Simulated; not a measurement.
# O_i in ZrO₂ by r²SCAN and HSE06

An O interstitial, placed in a void with 6 neighbours (O_i) in ZrO₂ (P2₁/c), in a supercell of 96 atoms, run with r²SCAN and with HSE06, the first with 2 × 2 × 2 k-points, the second with the zone centre alone. Chemical potentials are those of the pure elements in each functional. For O this is the O-rich limit, where the defect costs the least; other conditions shift all charge states alike. Each panel has its own valence edge at zero. The table lists the levels that lie inside the gap in both.

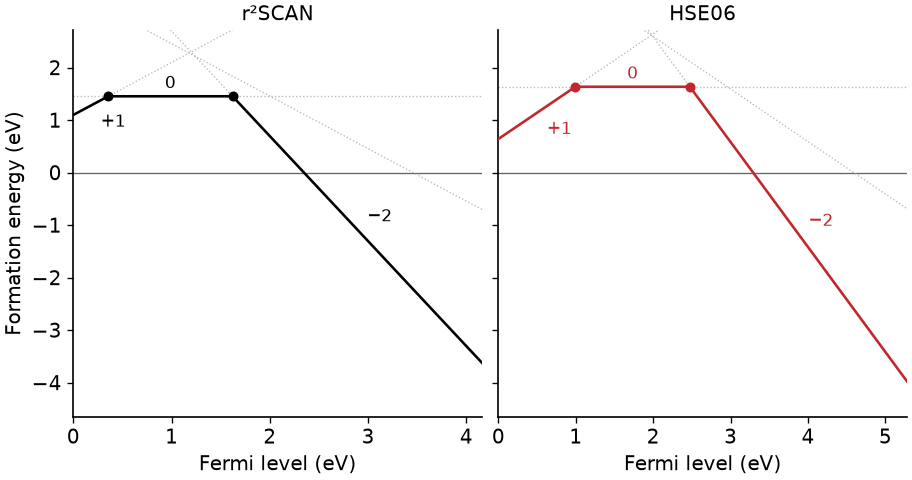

| level above the valence edge (eV) | r²SCAN | HSE06 |
| --- | --- | --- |
| ε(+1/0) | 0.35 | 0.99 |
| ε(0/−2) | 1.62 | 2.47 |
| gap | 4.16 | 5.28 |

The gap opens from 4.16 eV in r²SCAN to 5.28 eV in HSE06. Through the gap the lowest state goes +1 → 0 → −2 in both. Of the levels inside both gaps, counted from each one's valence edge, ε(0/−2) moves the most, up by 0.85 eV. The k-points differ too, so differences of a tenth of an eV needn't come from the functional. Charge states from +1 to −2 were run. Only this site was run; in some charge states another one may be lower. Where a line runs below zero the crystal would take up the defect until the Fermi level has moved. Dotted lines continue the other charge states.

Unless a measurement is named, the values are calculated.

Wall times in the study that this comes from, which may hold more runs than are used here, on shared hosts:

| run | level | formula | atoms | charge | k-mesh | cutoff | hardware | runs | wall time |
| --- | --- | --- | --- | --- | --- | --- | --- | --- | --- |
| cell relaxation | r2SCAN | ZrO2 | 12 | 0 | 6×6×5 | 500 eV | 1 × NVIDIA GB200 with 32 threads of Arm Neoverse V2 | 1 | 4.7 s |
| relaxation of atoms | r2SCAN | ZrO2; Zr32O65 | 12 to 97 | -2 to 0 | 1×1×1 to 2×2×2 | 500 eV | 1 × NVIDIA GB200 with 32 threads of Arm Neoverse V2 | 5 | 1.8 to 12 s each |
| SCF | r2SCAN | ZrO2 | 12 to 96 | 0 | 1×1×1 to 6×6×5 | 500 eV | 1 × NVIDIA GB200 with 32 threads of Arm Neoverse V2 | 2 | 1.8 s each |
| relaxation of atoms | r2SCAN, spin-polarised | Zr32O65 | 97 | -2 to +1 | 1×1×1 | 500 eV | 1 × NVIDIA GB200 with 32 threads of Arm Neoverse V2 | 4 | 9.6 to 17 s each |
| SCF, from a saved state | r2SCAN | Zr32O65 | 97 | -2 to 0 | 2×2×2 | 500 eV | 1 × NVIDIA GB200 with 32 threads of Arm Neoverse V2 | 2 | 4.6 to 5 s each |
| SCF and fields at the nuclei, from a saved state | r2SCAN, spin-polarised | Zr32O65 | 97 | -2 to +1 | 2×2×2 | 500 eV | 1 × NVIDIA GB200 with 32 threads of Arm Neoverse V2 | 4 | 10 to 11 s each |
| SCF and bands | r2SCAN | ZrO2 | 12 | 0 | 4×4×4 | 500 eV | 1 × NVIDIA GB200 with 32 threads of Arm Neoverse V2 | 1 | 3 s |
| place-levels (post-processing) | r2SCAN | Zr32O65 | 97 | 0 | – | – | 32 threads of Arm Neoverse V2 | 1 | 0.36 s |
| relaxation of atoms | HSE06 | Zr32O65; ZrO2 | 12 to 97 | -2 to 0 | 1×1×1 to 2×2×2 | 420 eV | 1 × NVIDIA GB200 with 32 threads of Arm Neoverse V2 | 3 | 5.5 to 21 s each |
| relaxation of atoms | HSE06, spin-polarised | Zr32O65 | 97 | -2 to +1 | 1×1×1 | 420 eV | 1 × NVIDIA GB200 with 32 threads of Arm Neoverse V2 | 4 | 25 to 52 s each |
| SCF, from a saved state | HSE06 | Zr32O65 | 97 | -2 to 0 | 1×1×1 | 420 eV | 1 × NVIDIA GB200 with 32 threads of Arm Neoverse V2 | 2 | 5.5 s each |
| SCF and fields at the nuclei, from a saved state | HSE06, spin-polarised | Zr32O65 | 97 | -2 to +1 | 1×1×1 | 420 eV | 1 × NVIDIA GB200 with 32 threads of Arm Neoverse V2 | 4 | 15 to 19 s each |
| SCF and bands | HSE06 | ZrO2 | 12 | 0 | 2×2×2 | 420 eV | 1 × NVIDIA GB200 with 32 threads of Arm Neoverse V2 | 1 | 86 s |
| place-levels (post-processing) | HSE06 | Zr32O65 | 97 | 0 | – | – | 32 threads of Arm Neoverse V2 | 1 | 0.36 s |

Each time is that of one step. Some steps read the files of earlier runs, which need not all be listed here.
